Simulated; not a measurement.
# Si2N2H7O: geometry relaxation

System: Si2N2H7O, multiplicity 2.
Method: UKS PBE0-D4/def2-TZVP.

Figures and captions count atoms from 1; the log counts them from 0 in places.

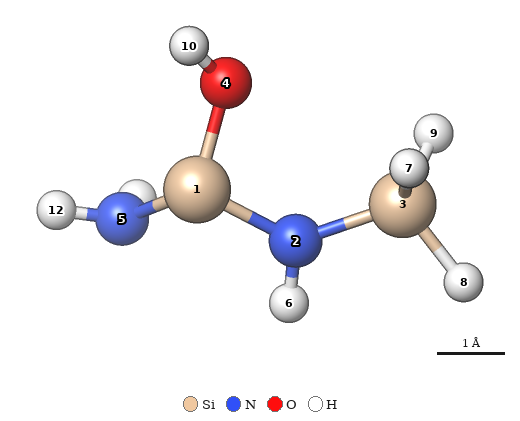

Fig. 1: The starting structure (ball-and-stick view, seen at a tilt; atoms are numbered from 1 in the order of the input). Bond lengths as drawn: H–N 1.01 to 1.02 Å, H–O 0.96 Å, H–Si 1.49 Å, N–Si 1.70 to 1.73 Å and O–Si 1.66 Å.

**Summary**

- outcome: converged
- total energy: −20889.2157 eV
- mean-field energy: −20888.9659 eV
- dispersion energy: −0.2498 eV
- ⟨S²⟩: 0.752
- SCF solution under orbital rotations: stable
- largest force (length of the vector) at the end: 0.004 eV/Å
- dipole moment: 2.16 D
- hardware: 4 CPU threads and a GPU, shared host
- wall time: 23 s (CPU time 31 s)
- peak memory: 0.98 GiB

**The input**
```yaml
crystal:
  periodic: [false, false, false]
  atoms:
    - {symbol: Si, position_ang: [0.356195, -0.626328, 1.836108]}
    - {symbol: N, position_ang: [-0.216270, 0.699205, 0.931714]}
    - {symbol: Si, position_ang: [-1.362214, 1.901002, 1.412158]}
    - {symbol: O, position_ang: [-0.867514, -0.890804, 2.921868]}
    - {symbol: N, position_ang: [0.715120, -1.888823, 0.703646]}
    - {symbol: H, position_ang: [0.251587, 0.830955, 0.035839]}
    - {symbol: H, position_ang: [-1.105656, 2.368426, 2.799767]}
    - {symbol: H, position_ang: [-1.223474, 3.051113, 0.478832]}
    - {symbol: H, position_ang: [-2.766008, 1.413944, 1.347280]}
    - {symbol: H, position_ang: [-0.628512, -1.314583, 3.746947]}
    - {symbol: H, position_ang: [-0.057752, -2.255253, 0.159300]}
    - {symbol: H, position_ang: [1.309830, -2.643192, 1.012045]}
basis:
  gaussian: {orbitals: def2-TZVP}
magnetization: {spin_polarized: true, initial_magnetization: 1}
hamiltonian: {xc: pbe0, dispersion: d4}
relax: {f_tol: 0.005, max_steps: 200}
```

Launched with:
```bash
dft run in.yaml --threads 4 --pin off --events-out ev --progress --plain --max-ram 66560MiB --backend cuda --devices 0, --max-vram 37GiB
```

**The program's output**
```
Functional definition: PBE0
  name "PBE0"
  cite "Adamo & Barone, J. Chem. Phys. 110, 6158 (1999) doi:10.1063/1.478522"
  cite "Perdew, Burke & Ernzerhof, Phys. Rev. Lett. 77, 3865 (1996) doi:10.1103/PhysRevLett.77.3865"
  parent pbe
  parameter a = 0.25
  parameter kappa = 0.804
  parameter beta = 0.06672455060314922
  exchange = (1 - a)*pbe_x(kappa = kappa, mu = beta*pi^2/3) + a*exact_x
  correlation = pbe_c(beta = beta)
1305 factors; their error is unknown
mean field evaluation 1: about -20873.9260 eV, gradient 6.5e1 eV
mean field evaluation 2: about -20852.4337 eV, gradient 9.4e1 eV
mean field evaluation 4: about -20888.7591 eV, gradient 5.3e0 eV
mean field evaluation 8: about -20888.8726 eV, gradient 6.6e-2 eV
mean field evaluation 16: about -20888.9470 eV, gradient 1.5e-4 eV
mean field -20888.94700855 eV, -767.6546435273 hartree, gradient 1.9e-5 eV, S^2 0.751830; 0 other end points of the search recorded, 0 dependent functions left out
the calculation of the forces begins
reference -20888.94704522 eV, -767.6546448748 hartree; 29, 28 occupied and 180, 181 virtual orbitals, 1305 factors
relax step   1: F+E_penalty+E_count = -20889.19557744 eV  Δ(F+E_penalty+E_count) = +0.000e0 eV  max|allowed force component| = 5.143e-1 eV/Å  Δτ_max = 0.0000 Å  (32 SCF iters, accepted)
these checks for a lower state are left out or cut short: starts, cluster_reference, orbital_swaps, neighbouring_geometries, increment
1305 factors; their error is unknown
mean field -20888.95507116 eV, -767.6549398227 hartree, gradient 1.2e-5 eV, S^2 0.751834; 0 other end points of the search recorded, 0 dependent functions left out
[... from here on the field's lines of each further geometry are left out, up to the last ...]
relax step   2: F+E_penalty+E_count = -20889.20387537 eV  Δ(F+E_penalty+E_count) = -8.298e-3 eV  max|allowed force component| = 3.110e-1 eV/Å  Δτ_max = 0.0188 Å  (35 SCF iters, accepted)
relax step   3: F+E_penalty+E_count = -20889.21087580 eV  Δ(F+E_penalty+E_count) = -7.000e-3 eV  max|allowed force component| = 1.059e-1 eV/Å  Δτ_max = 0.0355 Å  (34 SCF iters, accepted)
relax step   4: F+E_penalty+E_count = -20889.19975504 eV  Δ(F+E_penalty+E_count) = +1.112e-2 eV  max|allowed force component| = 3.702e-1 eV/Å  Δτ_max = 0.1047 Å  (33 SCF iters, rejected (line search))
relax step   5: F+E_penalty+E_count = -20889.21450027 eV  Δ(F+E_penalty+E_count) = -3.624e-3 eV  max|allowed force component| = 7.030e-2 eV/Å  Δτ_max = 0.0511 Å  (33 SCF iters, accepted)
relax step   6: F+E_penalty+E_count = -20889.21498709 eV  Δ(F+E_penalty+E_count) = -4.868e-4 eV  max|allowed force component| = 3.835e-2 eV/Å  Δτ_max = 0.0461 Å  (33 SCF iters, accepted)
relax step   7: F+E_penalty+E_count = -20889.21525613 eV  Δ(F+E_penalty+E_count) = -2.690e-4 eV  max|allowed force component| = 3.676e-2 eV/Å  Δτ_max = 0.0185 Å  (34 SCF iters, accepted)
relax step   8: F+E_penalty+E_count = -20889.21547833 eV  Δ(F+E_penalty+E_count) = -2.222e-4 eV  max|allowed force component| = 2.537e-2 eV/Å  Δτ_max = 0.0153 Å  (35 SCF iters, accepted)
relax step   9: F+E_penalty+E_count = -20889.21558079 eV  Δ(F+E_penalty+E_count) = -1.025e-4 eV  max|allowed force component| = 1.172e-2 eV/Å  Δτ_max = 0.0100 Å  (35 SCF iters, accepted)
relax step  10: F+E_penalty+E_count = -20889.21563246 eV  Δ(F+E_penalty+E_count) = -5.167e-5 eV  max|allowed force component| = 6.033e-3 eV/Å  Δτ_max = 0.0116 Å  (35 SCF iters, accepted)
relax step  11: F+E_penalty+E_count = -20889.21565385 eV  Δ(F+E_penalty+E_count) = -2.138e-5 eV  max|allowed force component| = 9.387e-3 eV/Å  Δτ_max = 0.0123 Å  (35 SCF iters, accepted)
the calculation of the forces begins
reference -20888.96590435 eV, -767.6553379354 hartree; 29, 28 occupied and 180, 181 virtual orbitals, 1305 factors
relax step  12: F+E_penalty+E_count = -20889.21566250 eV  Δ(F+E_penalty+E_count) = -8.657e-6 eV  max|allowed force component| = 2.640e-3 eV/Å  Δτ_max = 0.0012 Å  (26 SCF iters, accepted)
1305 factors; their error is unknown
mean field evaluation 96: about -20888.8882 eV, gradient 2.1e-1 eV
```

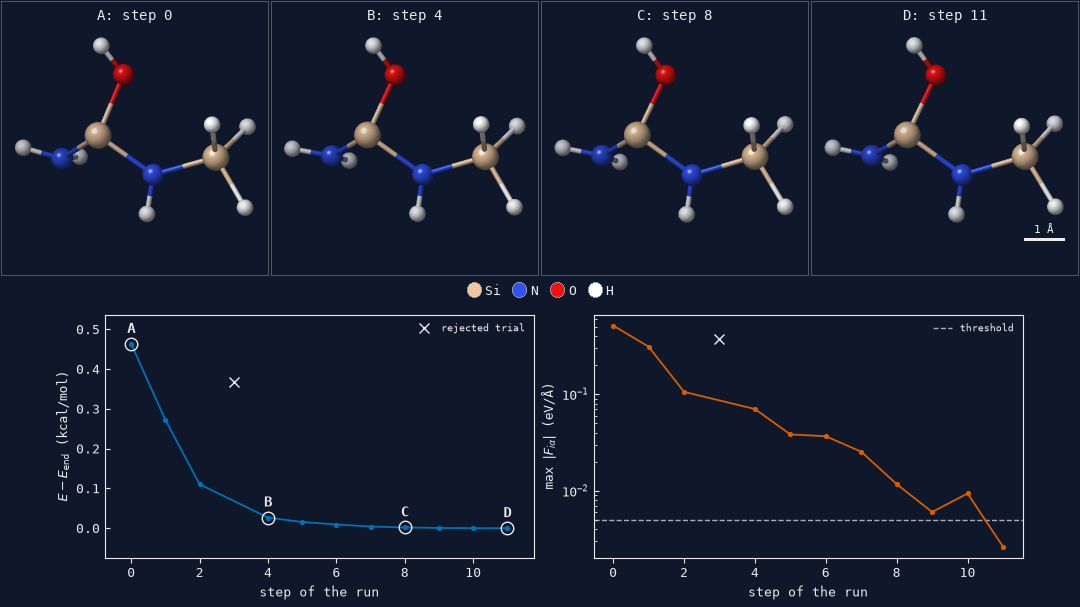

Fig. 2: Frames of the relaxation (ball-and-stick view, seen at a tilt) above the curves, on which the letters mark them (the first geometry is step 0 here and step 1 in the log).

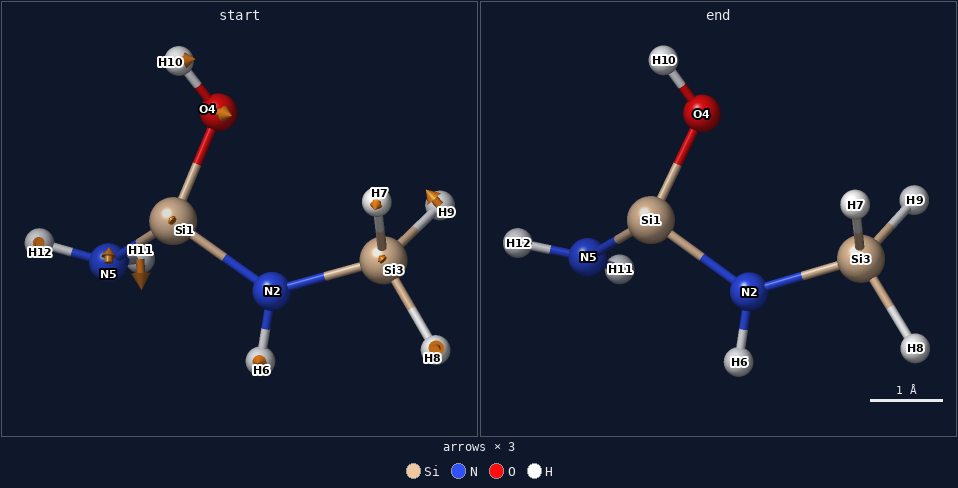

Fig. 3: Before (left) and after (right) the relaxation, at one scale (ball-and-stick view, seen at a tilt). The orange arrows give the displacements, magnified 3 times. The energy falls by 0.46 kcal/mol in 11 geometry steps. The largest force component goes from 0.51 to 0.0026 eV/Å. The line search rejected the trial step at point 3 (counted from 0) and went back. H11 moves most after the best rigid fit: 0.15 Å. By element the largest moves are H 0.15 Å, O 0.08 Å, N 0.08 Å, Si 0.03 Å. Distances before and after: Si1–N5 1.734 → 1.709 Å, N2–H6 1.019 → 1.009 Å, Si1–N2 1.704 → 1.714 Å, N2–Si3 1.729 → 1.733 Å. Among the angles that change: Si1–N5–H11 117.1° → 121.6°, Si1–N5–H12 117.8° → 121.4°, N2–Si1–O4 102.9° → 100.5°. (Atoms are counted from 1 in the order of the input.)

```
mean field -20888.96586779 eV, -767.6553365917 hartree, gradient 2.1e-5 eV, S^2 0.751839; 1 other end points of the search recorded, 0 dependent functions left out
the calculation of the forces begins
reference -20888.96590435 eV, -767.6553379354 hartree; 29, 28 occupied and 180, 181 virtual orbitals, 1305 factors
Total energy: -20889.21569907 eV, -767.6645177218 hartree
Atom 0 at     0.357518    -0.653045     1.842276 Å, force     0.000191    -0.000268    -0.001032 eV/Å
Atom 1 at    -0.194352     0.688961     0.930850 Å, force    -0.000341    -0.002237     0.002099 eV/Å
Atom 2 at    -1.358940     1.873330     1.426351 Å, force    -0.001768     0.001870    -0.000883 eV/Å
Atom 3 at    -0.883482    -0.808048     2.932402 Å, force     0.001789    -0.000041    -0.001997 eV/Å
Atom 4 at     0.670993    -1.929287     0.749229 Å, force    -0.000791     0.002306     0.002640 eV/Å
Atom 5 at     0.293801     0.870987     0.067159 Å, force     0.000163     0.000595     0.000267 eV/Å
Atom 6 at    -1.069759     2.395699     2.786702 Å, force     0.000065    -0.000434    -0.000072 eV/Å
Atom 7 at    -1.275818     2.994875     0.451267 Å, force    -0.000269    -0.000984     0.000111 eV/Å
Atom 8 at    -2.747115     1.343813     1.417571 Å, force     0.001137     0.001124    -0.000074 eV/Å
Atom 9 at    -0.684436    -1.255988     3.755052 Å, force    -0.000366    -0.000100     0.000618 eV/Å
Atom 10 at     0.002586    -2.193804     0.040190 Å, force    -0.000955    -0.000796    -0.001533 eV/Å
Atom 11 at     1.294336    -2.681832     0.986453 Å, force     0.001145    -0.001036    -0.000143 eV/Å
Dipole moment:     0.199829    -0.396443    -0.074985 e Å
```

**Trajectory as extended XYZ (Å, eV, eV/Å), 12 frames, from step=1 to step=12**
```
12
Properties=species:S:1:pos:R:3:forces:R:3 step=1 energy=-20889.19558
Si    0.3562   -0.6263    1.8361    0.2517  -0.5143  -0.0890
N    -0.2163    0.6992    0.9317    0.1489   0.1319  -0.4787
Si   -1.3622    1.9010    1.4122   -0.0980   0.0917   0.0403
O    -0.8675   -0.8908    2.9219   -0.0533   0.0947  -0.0072
N     0.7151   -1.8888    0.7036   -0.1487   0.1578   0.2504
H     0.2516    0.8310    0.0358   -0.2294  -0.0147   0.3773
H    -1.1057    2.3684    2.7998    0.0154  -0.0187  -0.0188
H    -1.2235    3.0511    0.4788    0.0071  -0.0049  -0.0072
H    -2.7660    1.4139    1.3473    0.0151  -0.0040  -0.0075
H    -0.6285   -1.3146    3.7469    0.0052   0.0078  -0.0086
H    -0.0578   -2.2553    0.1593    0.0622   0.0375  -0.0209
H     1.3098   -2.6432    1.0120    0.0240   0.0351  -0.0303
12
Properties=species:S:1:pos:R:3:forces:R:3 step=2 energy=-20889.20387
Si    0.3607   -0.6324    1.8375    0.1326  -0.3110  -0.0984
N    -0.2158    0.6959    0.9323    0.0410   0.0473  -0.1700
Si   -1.3632    1.8978    1.4147   -0.0357   0.0277   0.0249
O    -0.8696   -0.8771    2.9209   -0.0303   0.0588   0.0155
N     0.7132   -1.8917    0.7080   -0.1090   0.0946   0.2028
H     0.2439    0.8291    0.0409   -0.0697   0.0247   0.0903
H    -1.0996    2.3610    2.8015   -0.0022  -0.0022  -0.0081
H    -1.2226    3.0464    0.4796    0.0001   0.0009  -0.0019
H    -2.7655    1.4084    1.3479    0.0029   0.0045   0.0010
H    -0.6371   -1.2981    3.7492    0.0000   0.0004  -0.0002
H    -0.0516   -2.2477    0.1468    0.0566   0.0256  -0.0200
H     1.3125   -2.6461    1.0063    0.0138   0.0288  -0.0360
12
Properties=species:S:1:pos:R:3:forces:R:3 step=3 energy=-20889.21088
Si    0.3617   -0.6470    1.8361   -0.0210   0.0802  -0.0073
N    -0.2147    0.6885    0.9280   -0.0379  -0.0567   0.1059
Si   -1.3627    1.8900    1.4199    0.0202  -0.0306  -0.0028
O    -0.8743   -0.8498    2.9242    0.0108   0.0026   0.0072
N     0.7057   -1.9035    0.7213   -0.0826  -0.0827   0.0244
H     0.2390    0.8317    0.0410    0.0494   0.0407  -0.1023
H    -1.0962    2.3511    2.8057    0.0018   0.0056   0.0059
H    -1.2233    3.0397    0.4856    0.0005   0.0029  -0.0011
H    -2.7657    1.4042    1.3542   -0.0058  -0.0038   0.0018
H    -0.6507   -1.2667    3.7571   -0.0040  -0.0028  -0.0031
H    -0.0344   -2.2396    0.1169    0.0760   0.0196   0.0045
H     1.3211   -2.6530    0.9957   -0.0074   0.0250  -0.0331
12
Properties=species:S:1:pos:R:3:forces:R:3 step=4 energy=-20889.19976 accepted=F
Si    0.3675   -0.6388    1.8496   -0.2012  -0.3212  -0.1887
N    -0.2296    0.6723    0.9224   -0.0042   0.1416   0.0370
Si   -1.3659    1.8859    1.4144   -0.0482  -0.0360   0.0584
O    -0.8587   -0.8366    2.9474    0.0034   0.1644   0.0286
N     0.6363   -1.9510    0.7837    0.3179   0.3057   0.2825
H     0.2503    0.8601    0.0561    0.0481  -0.0479  -0.0415
H    -1.0977    2.3594    2.7975   -0.0067  -0.0095  -0.0132
H    -1.2198    3.0331    0.4778    0.0020  -0.0087  -0.0153
H    -2.7711    1.4013    1.3491    0.0261   0.0199   0.0102
H    -0.6431   -1.2679    3.7733    0.0199  -0.0306   0.0455
H     0.0104   -2.2208    0.0541   -0.3702  -0.0168  -0.3056
H     1.3268   -2.6514    0.9602    0.2130  -0.1608   0.1020
12
Properties=species:S:1:pos:R:3:forces:R:3 step=5 energy=-20889.21450
Si    0.3564   -0.6483    1.8392   -0.0264  -0.0177  -0.0137
N    -0.2195    0.6819    0.9245   -0.0081  -0.0190   0.0313
Si   -1.3638    1.8843    1.4214   -0.0007  -0.0086   0.0065
O    -0.8742   -0.8294    2.9374    0.0103   0.0245  -0.0089
N     0.6816   -1.9244    0.7469   -0.0504  -0.0545  -0.0622
H     0.2436    0.8429    0.0437    0.0277   0.0014  -0.0337
H    -1.0922    2.3494    2.8054   -0.0051   0.0034   0.0001
H    -1.2233    3.0324    0.4849   -0.0057   0.0013   0.0001
H    -2.7673    1.3986    1.3583    0.0013   0.0031   0.0069
H    -0.6539   -1.2522    3.7678    0.0016  -0.0064   0.0017
H    -0.0095   -2.2303    0.0732    0.0703   0.0472   0.0702
H     1.3275   -2.6593    0.9828   -0.0148   0.0254   0.0019
12
Properties=species:S:1:pos:R:3:forces:R:3 step=6 energy=-20889.21499
Si    0.3660   -0.6482    1.8337   -0.0137   0.0094  -0.0016
N    -0.2020    0.6879    0.9218   -0.0160  -0.0199   0.0384
Si   -1.3654    1.8722    1.4231    0.0212  -0.0061  -0.0022
O    -0.8626   -0.8041    2.9364   -0.0260  -0.0001   0.0203
N     0.6721   -1.9323    0.7466   -0.0081   0.0078   0.0010
H     0.2800    0.8687    0.0552    0.0078   0.0080  -0.0329
H    -1.0951    2.3498    2.8029   -0.0048   0.0040   0.0045
H    -1.2496    3.0195    0.4825    0.0021   0.0034  -0.0077
H    -2.7626    1.3676    1.3695    0.0115  -0.0135   0.0037
H    -0.6606   -1.2404    3.7646    0.0134   0.0041  -0.0218
H    -0.0106   -2.2128    0.0569    0.0106   0.0051   0.0082
H     1.2957   -2.6822    0.9922    0.0020  -0.0022  -0.0099
12
Properties=species:S:1:pos:R:3:forces:R:3 step=7 energy=-20889.21526
Si    0.3621   -0.6493    1.8379   -0.0089  -0.0019   0.0007
N    -0.2017    0.6862    0.9239    0.0135   0.0149   0.0021
Si   -1.3606    1.8746    1.4237   -0.0224  -0.0368   0.0044
O    -0.8692   -0.8029    2.9381   -0.0173   0.0044   0.0094
N     0.6675   -1.9323    0.7510    0.0151   0.0160   0.0075
H     0.2775    0.8636    0.0542    0.0035  -0.0024   0.0011
H    -1.0929    2.3592    2.8017    0.0142   0.0108  -0.0042
H    -1.2508    3.0154    0.4741   -0.0021  -0.0006   0.0029
H    -2.7532    1.3566    1.3810   -0.0001   0.0147  -0.0050
H    -0.6670   -1.2423    3.7645    0.0100  -0.0011  -0.0068
H    -0.0043   -2.2046    0.0490   -0.0181  -0.0028  -0.0140
H     1.2982   -2.6787    0.9864    0.0125  -0.0153   0.0020
12
Properties=species:S:1:pos:R:3:forces:R:3 step=8 energy=-20889.21548
Si    0.3583   -0.6523    1.8382    0.0254   0.0009   0.0104
N    -0.1961    0.6896    0.9288   -0.0147  -0.0041  -0.0015
Si   -1.3611    1.8730    1.4258    0.0085   0.0071  -0.0084
O    -0.8765   -0.8063    2.9348   -0.0085  -0.0035   0.0098
N     0.6685   -1.9323    0.7487   -0.0052   0.0081  -0.0027
H     0.2831    0.8673    0.0592    0.0028  -0.0012   0.0016
H    -1.0866    2.3725    2.7974    0.0019  -0.0018   0.0004
H    -1.2570    3.0081    0.4684   -0.0060  -0.0013   0.0014
H    -2.7531    1.3544    1.3897   -0.0001  -0.0014   0.0012
H    -0.6702   -1.2434    3.7617   -0.0024   0.0016  -0.0096
H    -0.0063   -2.2080    0.0501    0.0002  -0.0016  -0.0039
H     1.3024   -2.6770    0.9828   -0.0018  -0.0028   0.0012
12
Properties=species:S:1:pos:R:3:forces:R:3 step=9 energy=-20889.21558
Si    0.3598   -0.6521    1.8407    0.0029   0.0018  -0.0039
N    -0.1943    0.6890    0.9298   -0.0047   0.0081  -0.0081
Si   -1.3599    1.8722    1.4258   -0.0006   0.0026  -0.0041
O    -0.8780   -0.8049    2.9342   -0.0031  -0.0040   0.0117
N     0.6684   -1.9307    0.7494    0.0041  -0.0093  -0.0044
H     0.2868    0.8673    0.0613    0.0015  -0.0018   0.0040
H    -1.0806    2.3774    2.7944   -0.0014   0.0009  -0.0001
H    -1.2650    3.0042    0.4637    0.0021  -0.0033   0.0011
H    -2.7505    1.3492    1.3967    0.0013  -0.0004   0.0042
H    -0.6755   -1.2463    3.7597   -0.0021   0.0002  -0.0034
H    -0.0043   -2.2008    0.0462    0.0072   0.0023   0.0067
H     1.2982   -2.6790    0.9837   -0.0072   0.0029  -0.0037
12
Properties=species:S:1:pos:R:3:forces:R:3 step=10 energy=-20889.21563
Si    0.3595   -0.6521    1.8415   -0.0019   0.0030  -0.0058
N    -0.1933    0.6893    0.9301   -0.0018   0.0025  -0.0035
Si   -1.3595    1.8722    1.4257   -0.0008   0.0007   0.0026
O    -0.8800   -0.8050    2.9334   -0.0010  -0.0030   0.0060
N     0.6693   -1.9298    0.7493    0.0060  -0.0045   0.0028
H     0.2909    0.8692    0.0637    0.0008  -0.0003   0.0026
H    -1.0761    2.3847    2.7908    0.0002   0.0023  -0.0001
H    -1.2702    2.9999    0.4580   -0.0013  -0.0038   0.0006
H    -2.7485    1.3447    1.4071    0.0027   0.0024  -0.0018
H    -0.6801   -1.2502    3.7573   -0.0008   0.0000  -0.0009
H    -0.0014   -2.1962    0.0431    0.0014  -0.0003   0.0009
H     1.2948   -2.6810    0.9856   -0.0036   0.0010  -0.0035
12
Properties=species:S:1:pos:R:3:forces:R:3 step=11 energy=-20889.21565
Si    0.3579   -0.6529    1.8424   -0.0009   0.0007  -0.0026
N    -0.1938    0.6892    0.9309    0.0021  -0.0032   0.0043
Si   -1.3585    1.8733    1.4267   -0.0094  -0.0003  -0.0068
O    -0.8831   -0.8074    2.9326    0.0018   0.0001  -0.0023
N     0.6708   -1.9292    0.7492    0.0018   0.0036   0.0058
H     0.2937    0.8707    0.0667    0.0000   0.0011   0.0014
H    -1.0703    2.3950    2.7876    0.0012   0.0002  -0.0022
H    -1.2764    2.9945    0.4511    0.0025   0.0004   0.0033
H    -2.7466    1.3434    1.4166    0.0027   0.0016   0.0026
H    -0.6843   -1.2558    3.7551    0.0000  -0.0002   0.0012
H     0.0024   -2.1931    0.0400   -0.0037  -0.0020  -0.0042
H     1.2934   -2.6822    0.9866    0.0018  -0.0019  -0.0004
12
Properties=species:S:1:pos:R:3:forces:R:3 step=12 energy=-20889.21566
Si    0.3575   -0.6530    1.8423    0.0002  -0.0003  -0.0010
N    -0.1944    0.6890    0.9308   -0.0003  -0.0022   0.0021
Si   -1.3589    1.8733    1.4264   -0.0018   0.0019  -0.0009
O    -0.8835   -0.8080    2.9324    0.0018   0.0000  -0.0020
N     0.6710   -1.9293    0.7492   -0.0008   0.0023   0.0026
H     0.2938    0.8710    0.0672    0.0002   0.0006   0.0003
H    -1.0698    2.3957    2.7867    0.0001  -0.0004  -0.0001
H    -1.2758    2.9949    0.4513   -0.0003  -0.0010   0.0001
H    -2.7471    1.3438    1.4176    0.0011   0.0011  -0.0001
H    -0.6844   -1.2560    3.7551   -0.0004  -0.0001   0.0006
H     0.0026   -2.1938    0.0402   -0.0010  -0.0008  -0.0015
H     1.2943   -2.6818    0.9865    0.0011  -0.0010  -0.0001
```

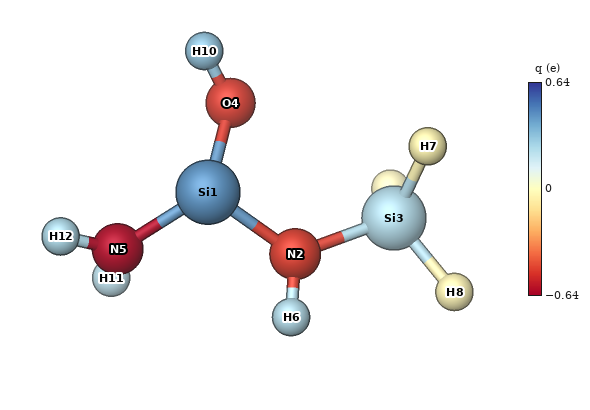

Fig. 4: Mulliken charges, as the colour of each atom (ball-and-stick view, seen at a tilt; atoms are numbered from 1 in the order of the input; Mulliken charges depend strongly on the basis). By element: Si +0.25 to +0.43, N −0.61 to −0.49, O −0.50 and H −0.04 to +0.32 e.

Hardware used: one NVIDIA H100 GPU, with 4 threads of AMD EPYC 7R13. The machine and GPU were shared with other jobs. The program was a development build.
